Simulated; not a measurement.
# C₃H₄N₂O: one molecule under many settings

How do the results and run time of C₃H₄N₂O respond when the settings are drawn wide?

Computed with an electronic-structure code, Gaussian basis. Level: the settings change from run to run.

## 1. The relaxed structure

The geometry comes from an earlier relaxation with PBE0-D4 in a triple-zeta def2 set; it is a stationary point, not always the lowest conformer.

SMILES `NC1=NC=C1O`, 10 atoms, charge 0, spin multiplicity 1.

Atoms are counted from 1 here; the program's logs count them from 0.

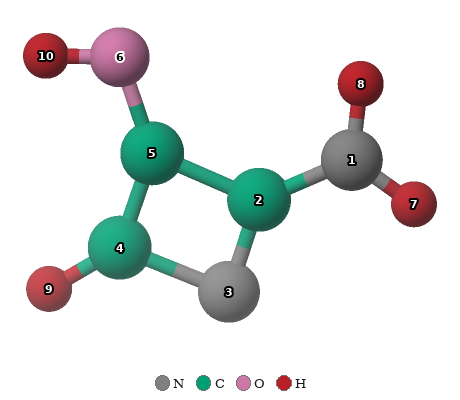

The geometry (nitrogen grey, carbon teal, oxygen pink, hydrogen red); atoms are numbered from 1 in the order of the file.

## 2. wB97X-V/def2-SVPD

Options: atoms shaken by 0.03 Å, finite nuclei.

The input, in.yaml:

```yaml
crystal:
  periodic: [false, false, false]
  atoms:
    - {symbol: N, position_ang: [-0.000564, -1.827298, -0.636067]}
    - {symbol: C, position_ang: [0.097011, -0.790809, 0.151491]}
    - {symbol: N, position_ang: [0.338744, -0.577166, 1.377365]}
    - {symbol: C, position_ang: [0.244358, 0.909826, 1.243894]}
    - {symbol: C, position_ang: [-0.063067, 0.784342, -0.041484]}
    - {symbol: O, position_ang: [-0.304137, 1.497340, -1.155783]}
    - {symbol: H, position_ang: [0.045497, -2.690232, -0.292856]}
    - {symbol: H, position_ang: [-0.372275, -1.625603, -1.578305]}
    - {symbol: H, position_ang: [0.476786, 1.694913, 1.933751]}
    - {symbol: H, position_ang: [-0.312001, 2.440209, -0.972342]}
basis:
  gaussian: {orbitals: def2-SVPD, nuclear_model: gaussian}
hamiltonian: {xc: {name: wB97X-V}}
output: {forces: true}
```

Run with:

```bash
dft run in.yaml --threads 4 --pin off --events-out ev --progress --plain --max-ram 10444MiB
```

Output (excerpt; [...] marks lines left out):

```text
Functional definition: wB97X-V
  name "wB97X-V"
  cite "Mardirossian & Head-Gordon, Phys. Chem. Chem. Phys. 16, 9904 (2014) doi:10.1039/C3CP54374A"
  cite "Becke, J. Chem. Phys. 107, 8554 (1997) doi:10.1063/1.475007"
  cite "Vydrov & Van Voorhis, J. Chem. Phys. 133, 244103 (2010) doi:10.1063/1.3521275"
[...]
      + integral(e_c_pw_opposite_spin*poly(b97_u_opposite, cos0, cos1)) + vv10(b, c)
1298 factors; their error is unknown
478 factors; integrals over basis functions are off by at most 9.8e-6 eV
[...]
mean field -8191.20677045 eV, -301.0212966148 hartree, gradient 3.0e-5 eV, S^2 0.000000; 0 other end points of the search recorded, 0 dependent functions left out
[...]
reference -8191.20676822 eV, -301.0212965327 hartree; 22, 22 occupied and 133, 133 virtual orbitals, 1298 factors
Total energy: -8191.20676822 eV, -301.0212965327 hartree
Atom 0 at    -0.000564    -1.827298    -0.636067 Å, force    -0.810304     3.480820    -3.887142 eV/Å
Atom 1 at     0.097011    -0.790809     0.151491 Å, force    -0.382804     4.314786     0.640356 eV/Å
Atom 2 at     0.338744    -0.577166     1.377365 Å, force     0.896962    -1.750775     2.814298 eV/Å
Atom 3 at     0.244358     0.909826     1.243894 Å, force    -0.223814    -0.657142    -1.086461 eV/Å
Atom 4 at    -0.063067     0.784342    -0.041484 Å, force    -0.041511    -0.550438    -1.446264 eV/Å
Atom 5 at    -0.304137     1.497340    -1.155783 Å, force    -0.104403    -0.004319    -0.184441 eV/Å
Atom 6 at     0.045497    -2.690232    -0.292856 Å, force     0.207351    -4.716963     1.618368 eV/Å
Atom 7 at    -0.372275    -1.625603    -1.578305 Å, force     0.394293    -0.647770     0.861276 eV/Å
Atom 8 at     0.476786     1.694913     1.933751 Å, force     0.041563     0.304939     0.594234 eV/Å
Atom 9 at    -0.312001     2.440209    -0.972342 Å, force     0.022667     0.226862     0.075776 eV/Å
Dipole moment:    -0.167355     0.130348    -0.575152 e Å
```

It took 7 s on 4 threads of Arm Neoverse V2, shared host; peak memory 0.47 GiB.

Largest force 5.280 eV/Å, dipole 2.94 D.

## 3. B97M-V/6-31++G**

Set apart from the defaults: unrestricted orbitals.

The input, in.yaml:

```yaml
crystal:
  periodic: [false, false, false]
  atoms:
    - {symbol: N, position_ang: [-0.037667, -1.756640, -0.653584]}
    - {symbol: C, position_ang: [0.088720, -0.704952, 0.157556]}
    - {symbol: N, position_ang: [0.399565, -0.608536, 1.404117]}
    - {symbol: C, position_ang: [0.279057, 0.913798, 1.206964]}
    - {symbol: C, position_ang: [-0.042832, 0.794731, -0.076091]}
    - {symbol: O, position_ang: [-0.351727, 1.506344, -1.171455]}
    - {symbol: H, position_ang: [0.038492, -2.685221, -0.274167]}
    - {symbol: H, position_ang: [-0.403653, -1.637668, -1.579215]}
    - {symbol: H, position_ang: [0.435426, 1.681331, 1.949152]}
    - {symbol: H, position_ang: [-0.322280, 2.445813, -0.960377]}
basis:
  gaussian: {orbitals: "6-31++G**"}
magnetization: {spin_polarized: true, initial_magnetization: 0}
hamiltonian: {xc: {name: B97M-V}}
output: {forces: true}
```

The command is unchanged.

Output (excerpt; [...] marks lines left out):

```text
Functional definition: B97M-V
  name "B97M-V"
  cite "Mardirossian & Head-Gordon, J. Chem. Phys. 142, 074111 (2015) doi:10.1063/1.4907719"
  cite "Becke, J. Chem. Phys. 107, 8554 (1997) doi:10.1063/1.475007"
  cite "Vydrov & Van Voorhis, J. Chem. Phys. 133, 244103 (2010) doi:10.1063/1.3521275"
  # Of w^i u^j: cxij and so on, Table III.
[...]
  gx(w, u) = cx00 + cx01*u + cx02*u^2 + (cx10 + cx11*u)*w
  gss(w, u) = css00 + css02*u^2 + css10*w + (css32*w^3 + css42*w^4)*u^2
  gos(w, u) = cos00 + cos01*u + cos03*u^3 + cos10*w + cos32*w^3*u^2
[...]
      + integral(e_c_pw_mod_opposite_spin*gos(b97_w_opposite, b97_u_opposite)) + vv10(b, c)
1368 factors; their error is unknown
[...]
mean field -8199.16986161 eV, -301.3139348171 hartree, gradient 1.6e-5 eV, S^2 0.000000; 1 other end points of the search recorded, 0 dependent functions left out
[...]
Atom 0 at    -0.037667    -1.756640    -0.653584 Å, force     0.011989    -0.162185    -0.169899 eV/Å
Atom 1 at     0.088720    -0.704952     0.157556 Å, force    -0.106453     0.349525    -0.237457 eV/Å
Atom 2 at     0.399565    -0.608536     1.404117 Å, force     0.120448    -0.163335     0.441085 eV/Å
Atom 3 at     0.279057     0.913798     1.206964 Å, force     0.060802     0.192949     0.253711 eV/Å
Atom 4 at    -0.042832     0.794731    -0.076091 Å, force     0.024917    -0.287240     0.049150 eV/Å
Atom 5 at    -0.351727     1.506344    -1.171455 Å, force    -0.091209     0.159450    -0.339573 eV/Å
Atom 6 at     0.038492    -2.685221    -0.274167 Å, force    -0.028604     0.058684    -0.043036 eV/Å
Atom 7 at    -0.403653    -1.637668    -1.579215 Å, force     0.014483    -0.048349     0.085112 eV/Å
Atom 8 at     0.435426     1.681331     1.949152 Å, force    -0.007683    -0.097304    -0.045803 eV/Å
Atom 9 at    -0.322280     2.445813    -0.960377 Å, force     0.001310    -0.002195     0.006709 eV/Å
Dipole moment:    -0.207372     0.151025    -0.588476 e Å
```

It took 13 s on 4 threads of Arm Neoverse V2, shared host; peak memory 0.37 GiB.

Largest force 0.486 eV/Å, dipole 3.08 D, ⟨S²⟩ 0.000.

## 4. B2GP-PLYP/def2-mTZVPP

Options: multiplicity 3, a grid of angular degree 11, relativity set to none.

in.yaml, as its differences from that of step 3:

```diff
@@ -14,5 +14,5 @@
 basis:
-  gaussian: {orbitals: "6-31++G**"}
-magnetization: {spin_polarized: true, initial_magnetization: 0}
-hamiltonian: {xc: {name: B97M-V}}
+  gaussian: {orbitals: def2-mTZVPP, final_grid: {core_spheres: 5, valence_spheres: 4, degree: 11}}
+magnetization: {spin_polarized: true, initial_magnetization: 2}
+hamiltonian: {xc: {name: B2GP-PLYP}, pseudopotentials: {relativity: none}}
 output: {forces: true}
```

Same command.

Output (excerpt; [...] marks lines left out):

```text
Functional definition: B2GP-PLYP
  name "B2GP-PLYP"
  cite "Karton, Tarnopolsky, Lamère, Schatz & Martin, J. Phys. Chem. A 112, 12868 (2008) doi:10.1021/jp801805p"
  cite "Becke, Phys. Rev. A 38, 3098 (1988) doi:10.1103/PhysRevA.38.3098"
  cite "Lee, Yang & Parr, Phys. Rev. B 37, 785 (1988) doi:10.1103/PhysRevB.37.785"
[...]
1361 factors; integrals over basis functions are off by at most 1.3e-3 eV
[...]
mean field -8180.31211474 eV, -300.6209254020 hartree, gradient 7.5e-6 eV, S^2 2.015201; 2 other end points of the search recorded, 0 dependent functions left out
6 core orbitals not correlated: weight in the atoms' cores, before any rotation towards them, 1.000 or more for the frozen orbitals, at most 0.000 for the correlated occupied ones
reference -8180.31221614 eV, -300.6209291283 hartree; 17, 15 occupied and 126, 128 virtual orbitals, 1361 factors
[...]
Atom 0 at    -0.037667    -1.756640    -0.653584 Å, force     0.126423    -1.416127    -0.381799 eV/Å
Atom 1 at     0.088720    -0.704952     0.157556 Å, force    -1.816733     3.767453    -6.099894 eV/Å
Atom 2 at     0.399565    -0.608536     1.404117 Å, force     0.952848     4.131463     4.396786 eV/Å
Atom 3 at     0.279057     0.913798     1.206964 Å, force     1.723793    -1.491697     6.489561 eV/Å
Atom 4 at    -0.042832     0.794731    -0.076091 Å, force    -0.935228    -5.260544    -4.687131 eV/Å
Atom 5 at    -0.351727     1.506344    -1.171455 Å, force     0.083605     0.349418     0.344277 eV/Å
Atom 6 at     0.038492    -2.685221    -0.274167 Å, force    -0.086052     0.070443    -0.103683 eV/Å
Atom 7 at    -0.403653    -1.637668    -1.579215 Å, force    -0.011249    -0.034873     0.108390 eV/Å
Atom 8 at     0.435426     1.681331     1.949152 Å, force    -0.012315    -0.230257    -0.039651 eV/Å
Atom 9 at    -0.322280     2.445813    -0.960377 Å, force    -0.025091     0.114720    -0.026857 eV/Å
Dipole moment:    -0.185878     0.243839    -0.498994 e Å
```

Wall time 6.5 s (4 threads of Arm Neoverse V2, shared host); peak memory 0.81 GiB.

Largest force 7.396 eV/Å, dipole 2.81 D, ⟨S²⟩ 2.015.

## 5. wPBEh/aug-cc-pVDZ

Set apart from the defaults: multiplicity 3, coordinates scaled by 0.96, density fitting with cc-pVTZ-jkfit, high accuracy.

The input, in.yaml:

```yaml
crystal:
  periodic: [false, false, false]
  atoms:
    - {symbol: N, position_ang: [-0.036161, -1.686374, -0.627440]}
    - {symbol: C, position_ang: [0.085171, -0.676754, 0.151254]}
    - {symbol: N, position_ang: [0.383582, -0.584194, 1.347952]}
    - {symbol: C, position_ang: [0.267894, 0.877246, 1.158686]}
    - {symbol: C, position_ang: [-0.041119, 0.762942, -0.073047]}
    - {symbol: O, position_ang: [-0.337658, 1.446090, -1.124597]}
    - {symbol: H, position_ang: [0.036952, -2.577812, -0.263200]}
    - {symbol: H, position_ang: [-0.387507, -1.572161, -1.516046]}
    - {symbol: H, position_ang: [0.418009, 1.614078, 1.871186]}
    - {symbol: H, position_ang: [-0.309389, 2.347980, -0.921961]}
basis:
  gaussian: {orbitals: aug-cc-pVDZ, fitting: {mean_field: cc-pVTZ-jkfit}}
magnetization: {spin_polarized: true, initial_magnetization: 2}
hamiltonian: {xc: {name: wPBEh}}
accuracy: high
output: {forces: true}
```

The command is unchanged.

Output (excerpt; [...] marks lines left out):

```text
Functional definition: wPBEh
  name "wPBEh"
  cite "Heyd, Scuseria & Ernzerhof, J. Chem. Phys. 118, 8207 (2003) doi:10.1063/1.1564060"
  cite "Krukau, Vydrov, Izmaylov & Scuseria, J. Chem. Phys. 125, 224106 (2006) doi:10.1063/1.2404663"
  cite "Heyd & Scuseria, J. Chem. Phys. 120, 7274 (2004) doi:10.1063/1.1668634"
  cite "Ernzerhof & Perdew, J. Chem. Phys. 109, 3313 (1998) doi:10.1063/1.476928"
  cite "Perdew, Burke & Ernzerhof, Phys. Rev. Lett. 77, 3865 (1996) doi:10.1103/PhysRevLett.77.3865"
  parent pbe
[...]
594 factors; integrals over basis functions are off by at most 1.5e-1 eV
594 factors; integrals over basis functions are off by at most 6.5e-7 eV
[...]
mean field -8189.81271973 eV, -300.9700661955 hartree, gradient 7.9e-8 eV, S^2 2.005600; 0 other end points of the search recorded, 0 dependent functions left out
[...]
Atom 0 at    -0.036161    -1.686374    -0.627440 Å, force     0.336873    -2.341337    -1.193589 eV/Å
Atom 1 at     0.085171    -0.676754     0.151254 Å, force    -2.359853     4.379305    -8.072810 eV/Å
Atom 2 at     0.383582    -0.584194     1.347952 Å, force     2.141022     3.402157     8.972875 eV/Å
Atom 3 at     0.267894     0.877246     1.158686 Å, force     2.618360    -1.422239     9.999102 eV/Å
Atom 4 at    -0.041119     0.762942    -0.073047 Å, force    -1.730283    -5.622112    -7.744176 eV/Å
Atom 5 at    -0.337658     1.446090    -1.124597 Å, force    -0.597593    -0.196448    -2.289095 eV/Å
Atom 6 at     0.036952    -2.577812    -0.263200 Å, force     0.128960    -2.207421     0.723597 eV/Å
Atom 7 at    -0.387507    -1.572161    -1.516046 Å, force    -0.840989     0.159194    -2.173153 eV/Å
Atom 8 at     0.418009     1.614078     1.871186 Å, force     0.315220     1.397807     1.519368 eV/Å
Atom 9 at    -0.309389     2.347980    -0.921961 Å, force    -0.011716     2.451095     0.257880 eV/Å
Dipole moment:    -0.198399     0.211396    -0.559479 e Å
```

It took 8 s on 4 threads of Arm Neoverse V2, shared host; peak memory 0.65 GiB.

Largest force 10.434 eV/Å, dipole 3.03 D, ⟨S²⟩ 2.006.

## 6. rPW86-PBE/def2-TZVPD

Options: charge -1, multiplicity 2, atoms shaken by 0.08 Å, D3(BJ) with three-body dispersion, high accuracy.

The input, in.yaml:

```yaml
crystal:
  periodic: [false, false, false]
  atoms:
    - {symbol: N, position_ang: [-0.032041, -1.807319, -0.677031]}
    - {symbol: C, position_ang: [0.143502, -0.803044, 0.012560]}
    - {symbol: N, position_ang: [0.406317, -0.586533, 1.432956]}
    - {symbol: C, position_ang: [0.257228, 0.797295, 1.257408]}
    - {symbol: C, position_ang: [-0.117166, 0.870784, -0.167531]}
    - {symbol: O, position_ang: [-0.312868, 1.511823, -1.325334]}
    - {symbol: H, position_ang: [-0.048210, -2.769471, -0.338636]}
    - {symbol: H, position_ang: [-0.449100, -1.671036, -1.545181]}
    - {symbol: H, position_ang: [0.424535, 1.741218, 2.061868]}
    - {symbol: H, position_ang: [-0.329460, 2.477671, -0.896155]}
basis:
  gaussian: {orbitals: def2-TZVPD}
total_charge: -1
magnetization: {spin_polarized: true, initial_magnetization: 1}
hamiltonian: {xc: {name: rPW86-PBE}, dispersion: d3bjatm}
accuracy: high
```

Launched as before.

Output (excerpt; [...] marks lines left out):

```text
Functional definition: rPW86-PBE
  name "rPW86-PBE"
  cite "Murray, Lee & Langreth, J. Chem. Theory Comput. 5, 2754 (2009) doi:10.1021/ct900365q"
  cite "Perdew, Burke & Ernzerhof, Phys. Rev. Lett. 77, 3865 (1996) doi:10.1103/PhysRevLett.77.3865"
  parent pbe
[...]
4333 factors; integrals over basis functions are off by at most 3.7e-9 eV
[...]
mean field -8217.60053311 eV, -301.9912495022 hartree, gradient 4.0e-8 eV, S^2 0.765452; 10 other end points of the search recorded, 0 dependent functions left out
reference -8217.60054542 eV, -301.9912499544 hartree; 23, 22 occupied and 238, 239 virtual orbitals, 4333 factors
Total energy: -8217.79675881 eV, -301.9984606637 hartree
```

It took 2.9 min on 4 threads of Arm Neoverse V2, shared host; peak memory 2.7 GiB.

⟨S²⟩ 0.765.

## 7. r2SCANh/STO-3G

Options: atoms shaken by 0.08 Å, a grid of angular degree 11, D4 dispersion.

The input, in.yaml:

```yaml
crystal:
  periodic: [false, false, false]
  atoms:
    - {symbol: N, position_ang: [-0.088013, -1.654901, -0.566781]}
    - {symbol: C, position_ang: [0.129795, -0.652143, 0.157009]}
    - {symbol: N, position_ang: [0.397885, -0.610944, 1.495568]}
    - {symbol: C, position_ang: [0.192347, 1.018444, 1.177186]}
    - {symbol: C, position_ang: [-0.038373, 0.825126, -0.142345]}
    - {symbol: O, position_ang: [-0.371421, 1.522699, -1.188449]}
    - {symbol: H, position_ang: [0.070390, -2.753712, -0.276056]}
    - {symbol: H, position_ang: [-0.410041, -1.549307, -1.605453]}
    - {symbol: H, position_ang: [0.458719, 1.709411, 1.880180]}
    - {symbol: H, position_ang: [-0.316959, 2.432488, -1.030419]}
basis:
  gaussian: {orbitals: STO-3G, final_grid: {core_spheres: 5, valence_spheres: 4, degree: 11}}
hamiltonian: {xc: {name: r2SCANh}, dispersion: d4}
output: {forces: true}
```

Same command.

Output (excerpt; [...] marks lines left out):

```text
Functional definition: r2SCANh
  name "r2SCANh"
  cite "Bursch, Neugebauer, Ehlert & Grimme, J. Chem. Phys. 156, 134105 (2022) doi:10.1063/5.0086040"
  cite "Furness, Kaplan, Ning, Perdew & Sun, J. Phys. Chem. Lett. 11, 8208 (2020) doi:10.1021/acs.jpclett.0c02405"
  cite "Furness, Kaplan, Ning, Perdew & Sun, J. Phys. Chem. Lett. 11, 9248 (2020) doi:10.1021/acs.jpclett.0c03077"
  parent r2scan
[...]
484 factors; integrals over basis functions are off by at most 3.2e-5 eV
[...]
mean field -8087.03050995 eV, -297.1928896546 hartree, gradient 4.7e-5 eV, S^2 0.000000; 0 other end points of the search recorded, 0 dependent functions left out
[...]
reference -8087.03051980 eV, -297.1928900164 hartree; 22, 22 occupied and 12, 12 virtual orbitals, 484 factors
Total energy: -8087.08298656 eV, -297.1948181342 hartree
Atom 0 at    -0.088013    -1.654901    -0.566781 Å, force    -1.818006   -11.633142    -8.181097 eV/Å
Atom 1 at     0.129795    -0.652143     0.157009 Å, force     0.963018     4.872586     5.809262 eV/Å
Atom 2 at     0.397885    -0.610944     1.495568 Å, force    -0.225497     2.272342    -1.463848 eV/Å
Atom 3 at     0.192347     1.018444     1.177186 Å, force     0.271137    -3.572817    -1.155787 eV/Å
Atom 4 at    -0.038373     0.825126    -0.142345 Å, force     0.892049    -0.569028     5.251230 eV/Å
Atom 5 at    -0.371421     1.522699    -1.188449 Å, force    -1.451097    -4.183982    -5.705763 eV/Å
Atom 6 at     0.070390    -2.753712    -0.276056 Å, force    -0.461008     4.171087    -0.570270 eV/Å
Atom 7 at    -0.410041    -1.549307    -1.605453 Å, force     0.821293    -0.146866     2.324090 eV/Å
Atom 8 at     0.458719     1.709411     1.880180 Å, force     0.520330     3.064547     2.090927 eV/Å
Atom 9 at    -0.316959     2.432488    -1.030419 Å, force     0.487780     5.725271     1.601254 eV/Å
Dipole moment:    -0.132994     0.087672    -0.755277 e Å
```

Wall time 0.56 s (4 threads of Arm Neoverse V2, shared host).

Largest force 14.338 eV/Å, dipole 3.71 D.

## 8. LC-wPBE/6-31++G**

Set apart from the defaults: atoms shaken by 0.03 Å, high accuracy.

The input, in.yaml:

```yaml
crystal:
  periodic: [false, false, false]
  atoms:
    - {symbol: N, position_ang: [-0.011999, -1.779864, -0.661988]}
    - {symbol: C, position_ang: [0.142544, -0.676389, 0.178825]}
    - {symbol: N, position_ang: [0.381536, -0.659993, 1.399989]}
    - {symbol: C, position_ang: [0.242044, 0.897118, 1.218660]}
    - {symbol: C, position_ang: [-0.036697, 0.812194, -0.072396]}
    - {symbol: O, position_ang: [-0.335945, 1.471121, -1.192251]}
    - {symbol: H, position_ang: [0.093884, -2.697616, -0.237348]}
    - {symbol: H, position_ang: [-0.389461, -1.668220, -1.614173]}
    - {symbol: H, position_ang: [0.476744, 1.652102, 1.942721]}
    - {symbol: H, position_ang: [-0.303507, 2.443241, -0.942580]}
basis:
  gaussian: {orbitals: "6-31++G**"}
hamiltonian: {xc: {name: LC-wPBE}}
accuracy: high
output: {forces: true}
```

The command is unchanged.

Output (excerpt; [...] marks lines left out):

```text
Functional definition: LC-wPBE
  name "LC-wPBE"
  cite "Vydrov & Scuseria, J. Chem. Phys. 125, 234109 (2006) doi:10.1063/1.2409292"
  cite "Heyd & Scuseria, J. Chem. Phys. 120, 7274 (2004) doi:10.1063/1.1668634"
  cite "Ernzerhof & Perdew, J. Chem. Phys. 109, 3313 (1998) doi:10.1063/1.476928"
  cite "Perdew, Burke & Ernzerhof, Phys. Rev. Lett. 77, 3865 (1996) doi:10.1103/PhysRevLett.77.3865"
  parent pbe
[...]
2945 factors; integrals over basis functions are off by at most 3.2e-9 eV
739 factors; integrals over basis functions are off by at most 2.6e-9 eV
[...]
mean field -8194.45797846 eV, -301.1407763054 hartree, gradient 4.4e-8 eV, S^2 0.000000; 0 other end points of the search recorded, 0 dependent functions left out
[...]
reference -8194.45797846 eV, -301.1407763054 hartree; 22, 22 occupied and 116, 116 virtual orbitals, 2945 factors
Total energy: -8194.45797846 eV, -301.1407763054 hartree
Atom 0 at    -0.011999    -1.779864    -0.661988 Å, force     0.087610     1.398464     0.241878 eV/Å
Atom 1 at     0.142544    -0.676389     0.178825 Å, force    -1.435513    -2.560783    -4.330896 eV/Å
Atom 2 at     0.381536    -0.659993     1.399989 Å, force     0.604260     1.720165     2.319776 eV/Å
Atom 3 at     0.242044     0.897118     1.218660 Å, force     0.445898    -0.110679     0.555771 eV/Å
Atom 4 at    -0.036697     0.812194    -0.072396 Å, force     0.102549    -1.682635     0.243508 eV/Å
Atom 5 at    -0.335945     1.471121    -1.192251 Å, force     0.152551     2.392041     0.652589 eV/Å
Atom 6 at     0.093884    -2.697616    -0.237348 Å, force    -0.146328     0.335041    -0.334811 eV/Å
Atom 7 at    -0.389461    -1.668220    -1.614173 Å, force     0.453408    -0.193925     1.094898 eV/Å
Atom 8 at     0.476744     1.652102     1.942721 Å, force    -0.104780     0.246620     0.368390 eV/Å
Atom 9 at    -0.303507     2.443241    -0.942580 Å, force    -0.159655    -1.544309    -0.811102 eV/Å
Dipole moment:    -0.153841     0.348615    -0.497512 e Å
```

Run time: 5.5 s. Hardware: 4 threads of Arm Neoverse V2, shared host; peak memory 0.6 GiB.

Largest force 5.232 eV/Å, dipole 3.01 D.

[end of part 1 of 2]
